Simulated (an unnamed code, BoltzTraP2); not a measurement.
# Band extrema and thermoelectric coefficients of HCl, part 2 of 3

Wanted: the gap, valleys, effective masses and constant-relaxation-time transport of HCl.

unnamed code; DFT PBEsol, scalar-relativistic, plane waves, PAW.

So far, gap on the ground-state mesh (eV): step 2 (a first look on a coarse mesh) 5.12; step 3 (relaxing cell and atoms, k-mesh 8×8×8, smearing width 0.02 eV) 5.06. The relaxed cell has a, b, c = 3.929, 3.941, 5.256 Å (conventional setting).

### 5. Tighter thresholds

The runs that follow take small differences, which need a base closer to rest than an ordinary relaxation gives.

File input.yaml:

```yaml
crystal:
  lattice:
    - [-1.9644075921, 1.9706175419, 2.6281561149]
    - [1.9644075921, -1.9706175419, 2.6281561149]
    - [1.9644075921, 1.9706175419, -2.6281561149]
  atoms:
    - { symbol: H, position: [0.7104031457, 0.7104031457, 0.0] }
    - { symbol: Cl, position: [0.9575968543, 0.9575968543, 0.0] }
kpoints:
  mp_grid: { grid: [8, 8, 8] }
hamiltonian:
  xc: pbesol
scf:
  occupations: { method: fixed }
output:
  forces: true
  stress: true
  eigenvalues: true
relax:
  adjacent_minimum: "off"
  f_tol: 0.001
  max_steps: 60
  cell: { stress_tol: 0.01 }
```

On the command line:

```console
$ dft run input.yaml --threads 2 --pin off --max-ram 5120MiB --backend cpu --events-out ev --progress --plain --runs-dir out
```

Numbers of over 12 decimals in the logs are rounded to 6 here.

The log of the run:

```text
[...]
Crystal: 2 atoms, lattice volume = 40.695 Å³
Basis set: ecut = 420 eV, 821 PW (Γ), exchange–correlation on 54×54×54 points (8 copies of the dense FFT grid, shifted against one another)
Bands: 8, of which v1, the nominal top of the filled ones, is band 4 counted from 1 (3 counted from 0)
Symmetry: 4 space group operations
[...]
k-points: 95 of 512 (time reversal used)
[...]
P = ⅓ Tr σ = -0.0028 GPa (-0.028 kbar)
--- Band table (eV; the first three rows and the last of 95) ---
[...]
--- Relaxed structure (6 steps of the walk, 6 accepted, 1 SCFs on fresh bases) ---
[...]
cell:  # Å, volume = 40.6193 Å³
    - [-1.957571, 1.957553, 2.649976]
    - [1.957571, -1.957553, 2.649976]
    - [1.957571, 1.957553, -2.649976]
  atoms:
    - { symbol: H, position: [0.711415, 0.711415, 0.0] }
    - { symbol: Cl, position: [0.956585, 0.956585, 0.0] }
[key lines of the parts left out:]
SCF converged after 6 iterations
Free energy (F): -1077.364771 eV
Fermi energy:    -1.627224 eV
```

It took 10 s on 2 threads of Arm Neoverse V2, shared host; peak memory 0.33 GiB; 20 s of CPU time.

Step by step:

| step | energy less that of the first step (eV) | largest force component (eV/Å) | pressure (GPa) | volume (Å³) |
| --- | --- | --- | --- | --- |
| 1 | 0.0000 | 0.0031 | -0.01 | 40.70 |
| 2 | 0.0000 | 0.0007 | 0.00 | 40.69 |
| 3 | -0.0001 | 0.0072 | 0.01 | 40.65 |
| 4 | -0.0001 | 0.0030 | 0.00 | 40.64 |
| 5 | -0.0001 | 0.0004 | 0.00 | 40.63 |
| 6 | -0.0001 | 0.0007 | 0.00 | 40.62 |
| 7* | -0.0001 | 0.0005 | 0.00 | 40.62 |

Relaxation steps marked * repeat the geometry before them on a plane-wave basis chosen anew for their cell, so energy and pressure can jump there.

The run keeps the 4 symmetry operations that it works with, so distortions that break them were not tested.

| cell as run | before | after | change |
| --- | --- | --- | --- |
| a (Å) | 3.827 | 3.832 | +0.1 % |
| b (Å) | 3.827 | 3.832 | +0.1 % |
| c (Å) | 3.827 | 3.832 | +0.1 % |
| α (°) | 118.24 | 118.56 | +0.3 % |
| β (°) | 118.02 | 118.57 | +0.5 % |
| γ (°) | 93.27 | 92.50 | -0.8 % |
| volume (Å³/atom) | 20.35 | 20.31 | -0.2 % |

Final coordinates:

```xyz
2
Lattice="-1.9576 1.9576 2.6500 1.9576 -1.9576 2.6500 1.9576 1.9576 -2.6500" Properties=species:S:1:pos:R:3 pbc="T T T"
H     0.0000    0.0000    3.7705
Cl    0.0000    0.0000    5.0699
```

Numbers from this step:

```yaml
free_energy: -1077.3648 eV
pressure: -0.002841 GPa
energy_per_atom: -538.6824 eV
volume_per_atom: 20.31 Å³
```

The cell shrank by 0.2 % in volume. From the first step to the last the energy fell by 0.000 eV, across changes of basis, and the largest move was 0.005 Å (H1 and 1 other atom alike).

### 6. Bands over the whole zone

A mesh of 16×16×16 points at fixed density shows where the extrema lie and feeds the interpolation.

File input.yaml:

```yaml
crystal:
  lattice:
    - [-1.9575706969, 1.9575530516, 2.6499761913]
    - [1.9575706969, -1.9575530516, 2.6499761913]
    - [1.9575706969, 1.9575530516, -2.6499761913]
  atoms:
    - { symbol: H, position: [0.7114147177, 0.7114147177, 0.0] }
    - { symbol: Cl, position: [0.9565852823, 0.9565852823, 0.0] }
kpoints:
  mp_grid: { grid: [8, 8, 8] }
  band_path:
    path:
      - [[0.0, 0.0, 0.0], [-2.25e-06, 2.25e-06, 0.5], [0.24999775, 0.25000225, 0.25], [-1.13e-06, 0.50000113, 1.13e-06], [0.0, 0.0, 0.0], [0.5, 0.5, -0.5], [0.38642232, 0.61357768, -0.38642232]]
      - [[-0.38642457, 0.38642457, 0.38642457], [0.0, 0.0, 0.0]]
      - [[-2.25e-06, 2.25e-06, 0.5], [-0.27284792, 0.27284792, 0.50000123]]
      - [[0.49999898, 0.50000102, -0.27284566], [0.5, 0.5, -0.5]]
    npoints: 8
hamiltonian:
  xc: pbesol
scf:
  occupations: { method: gaussian, width: 0.01 }
  n_extra_bands: 8
output:
  eigenvalues: true
  boltztrap: { nscf_kmesh: [16, 16, 16] }
checkpoint:
  read: start.run
  write: ck
  compress: false
  write_wavefunctions: false
  write_every: 100000
```

The log of the run:

```text
Warning: 4 symmetry operations that the atoms keep within the bar at which the run's group was sought (crystal.symmetry.tolerance 1.0e-5, or twice it) were not taken beside the 4 unitary ones that the detection took (of a slab, those that keep its plane). If the more symmetric cell is meant, write the vectors of crystal.lattice to more decimals, or, with the positions in fractional coordinates, give it by lengths and [...]
Warning: checkpoint.read: basis.xc_grid differs: saved 2, current 1 (points along each axis for each point of the dense box; where the key is left out runs that use forces, runs that use the stress, dielectric runs by a finite field, finite-displacement phonons, runs of phonons.displacement_patterns under a GGA or a meta-GGA, phonons by method: dfpt, dielectric runs by the response, runs on support functions, runs on [...]
[...]
Crystal: 2 atoms, lattice volume = 40.619 Å³
Basis set: ecut = 420 eV, 821 PW (Γ)
Bands: 12, of which v1, the nominal top of the filled ones, is band 4 counted from 1 (3 counted from 0)
Symmetry: 4 space group operations
[...]
k-points: 95 of 512 (time reversal used)
[...]
SCF iter   2: F=-1077.364772 eV  HF=-1077.364772 eV  |F-HF|=1.51e-10  |Δ(HF+E_count)|=   1.07e-8  Δρ=9.98e-7  dr2=2.67e-10  ethr=6.44e-12  ⟨swp⟩=4.9  Hψ=4345  notcnv=0
SCF 1 converged in 2 iterations: F = -1077.364772 eV  dr2 = 2.67e-10
[...]
NSCF: frozen V_eff on 76 k-points
[...]
SCF converged after 2 iterations
Free energy (F): -1077.364772 eV
[...]
Internal energy: -1077.364772 eV  (E = F + TS)
E sigma→0 (E₀):  -1077.364772 eV
Fermi energy:    0.903399 eV
[...]
--- Band table (eV; the first three rows and the last of 95) ---
  k-point 0: bands = [-15.7505, -5.2689, -1.6272, -1.6272, 3.4340, 8.6017, 10.0216, 10.0218, ... 4 higher]
  k-point 1: bands = [-15.6949, -5.3545, -1.9835, -1.7006, 3.9035, 8.6401, 9.3903, 10.4195, ... 4 higher]
  k-point 2: bands = [-15.5576, -5.5535, -2.6486, -1.8722, 4.5235, 8.3672, 9.0206, 11.3989, ... 4 higher]
  k-point 94: bands = [-15.2480, -6.6246, -2.3580, -2.3580, 3.9321, 7.9616, 10.8424, 14.0875, ... 4 higher]
```

Run time: 9.4 s. Hardware: 2 threads; peak memory 0.37 GiB.

The electronic bands at the labelled points (eV, zero at the Fermi level of the run; v1 is the highest filled band, c1 the lowest empty one):

| point | v2 | v1 | c1 | c2 |
| --- | --- | --- | --- | --- |
| Γ | -2.53 | -2.53 | 2.53 | 7.70 |
| X | -4.25 | -3.01 | 3.36 | 6.49 |
| P | -3.69 | -3.69 | 4.88 | 7.31 |
| N | -3.57 | -2.80 | 4.62 | 6.43 |
| Γ | -2.53 | -2.53 | 2.53 | 7.70 |
| M | -3.26 | -3.26 | 3.03 | 7.06 |
| S | -3.61 | -3.14 | 3.52 | 7.54 |
| jump to S0 | -3.61 | -3.14 | 3.52 | 7.54 |
| Γ | -2.53 | -2.53 | 2.53 | 7.70 |
| jump to X | -4.25 | -3.01 | 3.36 | 6.49 |
| R | -3.73 | -3.25 | 3.75 | 8.30 |
| jump to G | -3.73 | -3.25 | 3.75 | 8.30 |
| M | -3.26 | -3.26 | 3.03 | 7.06 |

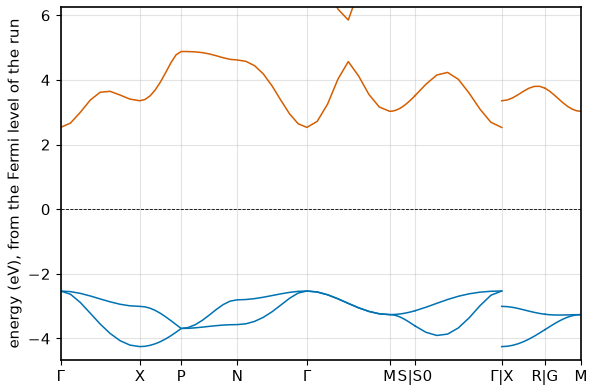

Electronic bands along the path; lines of filled and empty bands in two colours.

On this path the gap is direct, 5.06 eV, with the valence top at Γ and the conduction bottom at Γ.

### 7. Curvature at the band edges

The curvature is taken from levels at small steps around each extremum, in 13 directions and at two step lengths.

input.yaml, the sections that differ from step 6:

```yaml
kpoints:
  mp_grid: { grid: [8, 8, 8] }
output:
  eigenvalues: true
  eigenstates:
    kpoints:
      - [0.0, 0.0, 0.0]
      - [-0.002492456, 0.002492456, 0.002492456]
      - [0.002492434, -0.002492434, 0.002492434]
      - [0.003374054, 0.003374054, -0.003374054]
      - [-1.6e-08, 1.6e-08, 0.00352485]
      - [-0.00352485, 0.00352485, 1.6e-08]
      - [0.000623384, 0.00414825, -0.000623384]
      - [-0.00414825, -0.000623384, 0.00414825]
      [... 204 more points cut here ...]
# crystal, hamiltonian, scf, checkpoint: as in step 6
```

The log of the run:

```text
[...]
Crystal: 2 atoms, lattice volume = 40.619 Å³
Basis set: ecut = 420 eV, 821 PW (Γ)
Bands: 12, of which v1, the nominal top of the filled ones, is band 4 counted from 1 (3 counted from 0)
Symmetry: 4 space group operations
[...]
k-points: 95 of 512 (time reversal used)
[...]
SCF iter   2: F=-1077.364772 eV  HF=-1077.364772 eV  |F-HF|=1.51e-10  |Δ(HF+E_count)|=   1.07e-8  Δρ=9.98e-7  dr2=2.67e-10  ethr=6.44e-12  ⟨swp⟩=4.9  Hψ=4345  notcnv=0
SCF 1 converged in 2 iterations: F = -1077.364772 eV  dr2 = 2.67e-10
[...]
SCF converged after 2 iterations
Free energy (F): -1077.364772 eV
[...]
Internal energy: -1077.364772 eV  (E = F + TS)
E sigma→0 (E₀):  -1077.364772 eV
Fermi energy:    0.903399 eV
[...]
--- Band table (eV; the first three rows and the last of 95) ---
  k-point 0: bands = [-15.7505, -5.2689, -1.6272, -1.6272, 3.4340, 8.6017, 10.0216, 10.0218, ... 4 higher]
  k-point 1: bands = [-15.6949, -5.3545, -1.9835, -1.7006, 3.9035, 8.6401, 9.3903, 10.4195, ... 4 higher]
  k-point 2: bands = [-15.5576, -5.5535, -2.6486, -1.8722, 4.5235, 8.3672, 9.0206, 11.3989, ... 4 higher]
  k-point 94: bands = [-15.2480, -6.6246, -2.3580, -2.3580, 3.9321, 7.9616, 10.8424, 14.0875, ... 4 higher]
```

It took 4.2 s on 2 threads; peak memory 0.31 GiB; 8.1 s of CPU time.

This step gave:

```yaml
gap: 5.061 eV
least_direct_gap_at_the_extrema: 5.061 eV
```

Principal masses from central differences at 0.008 and 0.03 1/Å; none where several bands meet, where no mass tensor could be fitted or where the gap at the point is too small for a parabola. Band extrema:

| band | point | k1 | k2 | k3 | valleys in the zone | degeneracy | E - E_VBM (eV) | direct gap there (eV) | m1 (m_e) | m2 (m_e) | m3 (m_e) | DOS mass of one valley (m_e) | conductivity mass (m_e) | non-parabolicity (1/eV) |
| --- | --- | --- | --- | --- | --- | --- | --- | --- | --- | --- | --- | --- | --- | --- |
| conduction | Γ | 0 | 0 | 0 | 1 | 1 | 5.061 | 5.061 | 0.437 | 0.547 | 0.547 | 0.508 | 0.505 | - |
| conduction | M | -0.5 | -0.5 | -0.5 | 1 | 1 | 5.559 | 6.29 | 0.615 | 0.856 | 0.856 | 0.767 | 0.757 | - |
| conduction | X | 0 | 0 | -0.5 | 2 | 1 | 5.887 | 6.362 | 0.537 | 0.979 | 1.42 | 0.907 | 0.836 | - |
| valence | Γ | 0 | 0 | 0 | 1 | 2 | 0 | 5.061 | - | - | - | - | - | - |

Cartesian directions of the cell; blank where a level close by bends the branch within the step. Directional masses, by row:

| band | point | branch from the edge | offset from the edge (eV) | m along 100 (m_e) | m along 010 (m_e) | m along 001 (m_e) | m along 110 (m_e) | m along 101 (m_e) | m along 011 (m_e) | m along 111 (m_e) |
| --- | --- | --- | --- | --- | --- | --- | --- | --- | --- | --- |
| conduction | Γ | 1 | 0 | 0.547 | 0.547 | 0.437 | 0.547 | 0.486 | 0.486 | 0.505 |
| conduction | M | 1 | 0 | 0.857 | 0.857 | 0.614 | 0.855 | 0.715 | 0.715 | 0.758 |
| conduction | X | 1 | 0 | 1.16 | 1.16 | 0.537 | 1.42 | 0.734 | 0.734 | 0.917 |
| valence | Γ | 1 | 0 | - | - | 2.7 | - | - | - | - |
| valence | Γ | 2 | 0 | 0.663 | 0.665 | 2.7 | 0.744 | 1.06 | 1.07 | 0.983 |

Band alignment, in eV, zero at the valence-band maximum:

|  | energy (eV) |
| --- | --- |
| conduction Γ | 5.06 |
| conduction M | 5.56 |
| conduction X | 5.89 |
| valence Γ | 0.00 |
| valence Γ | 0.00 |

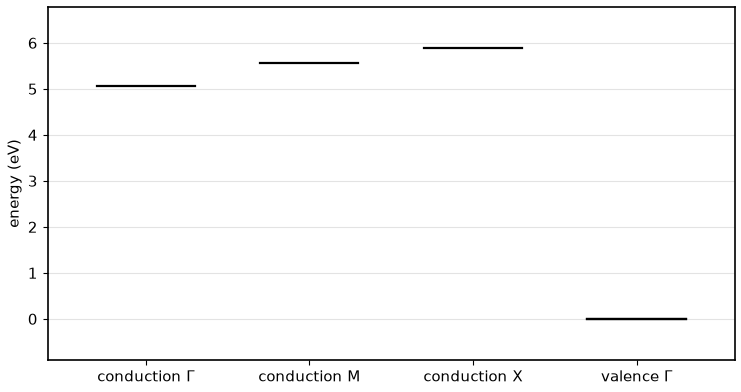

Band alignment.

The refined gap is 5.061 eV, within a few meV of the value on the ground-state mesh.

(Continued in part 3 of 3.)

[Launcher and loader lines and one remark on files are left out of these logs.]

[Logs are printed without paths, hosts, clocks, repeated set-up lines and the standing remarks that a program may print on its own settings, such as how far it seeks lower states.]

[Hosts, paths, dates, database ids (printed as entryN), source tags and the programs' standing remarks are cut or masked in the printed files.]
